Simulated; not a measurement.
## A series of single points on AlRu

System: AlRu (Pm-3m, 2 atoms in the cell).
Method: Kohn-Sham DFT of a periodic cell, PBEsol, all-electron LAPW, scalar-relativistic, no spin polarisation.

The 5 runs differ only in the geometry, by a strain of the cell at fixed fractional positions. Against run 3, the strain is εxy = η. The structure derives from an entry of the Crystallography Open Database.

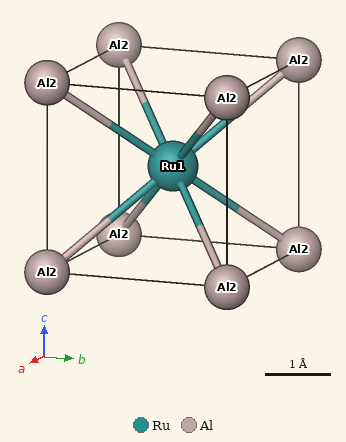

Figure 1. The structure of run 3 (ball-and-stick view of the cell of the calculation, seen slightly off an axis; atoms are numbered from 1 in the order of the input).

### Input of run 3
```yaml
crystal:
  lattice:
    - [2.9916, 0.0, 0.0]
    - [0.0, 2.9916, 0.0]
    - [0.0, 0.0, 2.9916]
  atoms:
    - { symbol: Ru, position: [0.5, 0.5, 0.5] }
    - { symbol: Al, position: [0.0, 0.0, 0.0] }
kpoints:
  mp_grid: { grid: [9, 9, 9] }
scf:
  occupations: { method: fermi_dirac, width: 0.05 }
hamiltonian:
  xc: pbesol
  pseudopotentials: { kind: all_electron, lapw: { basis_error: 0.001 } }
output:
  forces: true
  stress: true
  eigenvalues: true
```

Command:
```bash
dft run input.yaml --threads 1 --pin off --max-ram 3072MiB --backend cpu --events-out ev --progress --plain --runs-dir out
```

Lattice vectors (Å) and fractional positions of run 3:
```
   2.991600    0.000000    0.000000
   0.000000    2.991600    0.000000
   0.000000    0.000000    2.991600
Ru  0.500000  0.500000  0.500000
Al  0.000000  0.000000  0.000000
```

Run 4 differs from it as follows:
```diff
-    - [2.9916, 0.0, 0.0]
-    - [0.0, 2.9916, 0.0]
+    - [2.9916, 0.029916, 0.0]
+    - [0.029916, 2.9916, 0.0]
```

### Results, with one run withheld

```tsv
run	strain parameter η (%)	free energy per atom, from the lowest run given (meV)	pressure (GPa)
1	−2.0000	7.80	−3.07
2	−1.0000	1.93	−3.30
3	0.0000	0.00	−3.37
4	1.0000	?	?
5	2.0000	7.80	−3.07
```

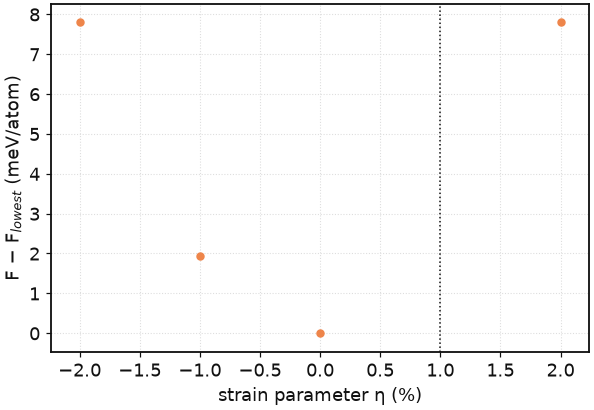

Figure 2. Free energy per atom of the runs given; the dotted line marks run 4.

What should run 4 give?

A quadratic polynomial in the coordinate, fitted to the 4 runs given, misses them by at most 0.01 meV per atom. With x = η + 0.2500, it reads F = 0.1129 − 0.97445 x + 1.9518 x² (meV per atom). At run 4 it gives 1.94 meV per atom, and the run itself gives 1.93. The fit has its minimum at η = −0.0004 %.

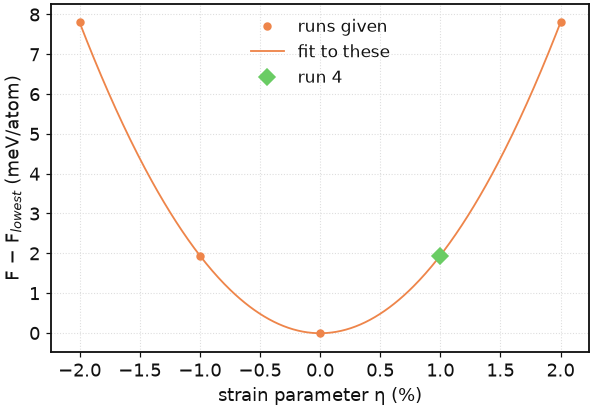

Figure 3. The fit and the withheld run.

### Output, shortened to warnings, some set-up lines, iterations and results (run 4)
```
Basis set: ecut = 244.7813358748768 eV, 251 PW (Γ), exchange–correlation at level 2
Symmetry: 8 space group operations
k-points: 125 of 729
Initial density: superposition of atomic densities (chi_scale 0.1, normalization cell, long waves kept (reshape's long-wave potential 0.00 eV rms))
[...]
SCF iter   1: F=—  HF=-129829.551608 eV  |F-HF|=—  |Δ(HF+E_count)|=         —  Δρ=3.78e-2  dr2=3.14e-1  ethr=8.46e-4  ⟨swp⟩=2.4  Hψ=18952  notcnv=0
SCF iter   2: F=—  HF=-129829.234599 eV  |F-HF|=—  |Δ(HF+E_count)|=   3.17e-1  Δρ=3.05e-2  dr2=3.98e-1  ethr=8.46e-4  ⟨swp⟩=3.0  Hψ=9189  notcnv=0
SCF iter   3: F=—  HF=-129828.862753 eV  |F-HF|=—  |Δ(HF+E_count)|=   3.72e-1  Δρ=9.13e-3  dr2=1.39e-2  ethr=3.76e-5  ⟨swp⟩=2.0  Hψ=13859  notcnv=0
SCF iter   4: F=—  HF=-129828.849790 eV  |F-HF|=—  |Δ(HF+E_count)|=         —  Δρ=1.70e-3  dr2=1.08e-3  ethr=3.76e-5  ⟨swp⟩=2.0  Hψ=8121  notcnv=0
SCF iter   5: F=—  HF=-129828.848281 eV  |F-HF|=—  |Δ(HF+E_count)|=   1.51e-3  Δρ=1.75e-4  dr2=3.95e-6  ethr=2.92e-6  ⟨swp⟩=2.0  Hψ=8093  notcnv=0
SCF iter   6: F=—  HF=-129828.848278 eV  |F-HF|=—  |Δ(HF+E_count)|=   3.70e-6  Δρ=2.87e-5  dr2=1.59e-7  ethr=1.07e-8  ⟨swp⟩=2.4  Hψ=8187  notcnv=0
SCF iter   7: F=-129828.848278 eV  HF=-129828.848278 eV  |F-HF|=3.75e-8  |Δ(HF+E_count)|=   1.21e-8  Δρ=7.23e-6  dr2=1.52e-8  ethr=4.29e-10  ⟨swp⟩=2.9  Hψ=8301  notcnv=0
SCF 1 converged in 7 iterations: F = -129828.848278 eV  dr2 = 1.52e-8
the search or the solves at the SCF's close seem to have found levels that the self-consistency loop had missed (the run counts 1). By its estimate they hold under 1e-12 electrons; where the run keeps them, the occupations were computed again with them
SCF converged after 7 iterations
Free energy (F): -129828.848278 eV
Harris-Foulkes:  -129828.848278 eV  (|F-HF|=3.75e-8)
Internal energy: -129828.833787 eV  (E = F + TS)
E sigma→0 (E₀):  -129828.841032 eV
Entropy (-TS):   -0.014491 eV (-7.245 meV/atom)
Fermi energy:    18.206689 eV
--- Per-component energies (eV) ---
  E_band       = -3018.486675
  E_kinetic    = 134742.468951
  E_xc         = -4074.613767
  E_electrostatic = -260496.688970  (all electrons and nuclei)
  E_smearing   = -0.014491  (= −TS)
  E_closure    = 0.000000  (closes the sum)
  E_atoms      = -129813.334980  (free atoms, spherical and without spin; not in F)
  Σ components = -129828.848278   (vs F -129828.848278, Δ=0.00e0)
  Basis errors (estimates in eV, not in F): energy 2.8e-4 per atom: plane waves 2.4e-4 (1.3e-4 summed), levels above the bands 8.4e-79, relativity 1.5e-8, radial functions 4.3e-5, core shells 2.1e-7; eigenvalues (radial functions only) 2.2e-6; not estimated: angular momenta, meshes, grids; target …
--- Forces (eV/Å), atoms counted from 1 ---
  atom   1  Ru     0.00000000     0.00000000     0.00000000
  atom   2  Al    -0.00000000    -0.00000000     0.00000000
  max |Σ_I F_I| component: 1.48e-30 eV/Å
--- Stress (GPa, compression-positive) ---
       -3.308246      -2.347031       0.000000
       -2.347031      -3.308246       0.000000
        0.000000       0.000000      -3.279658
  P = ⅓ Tr σ = -3.2987 GPa (-32.987 kbar)
```

Cost: 5 timed runs behind this (PBEsol single point; inputs of 2 atoms) took 14 to 40 s of wall time each (median 38 s), on one thread of Intel Xeon at 2.5 GHz (Skylake/Cascade Lake). The hosts were shared, so the times are rough. The program was a development build.
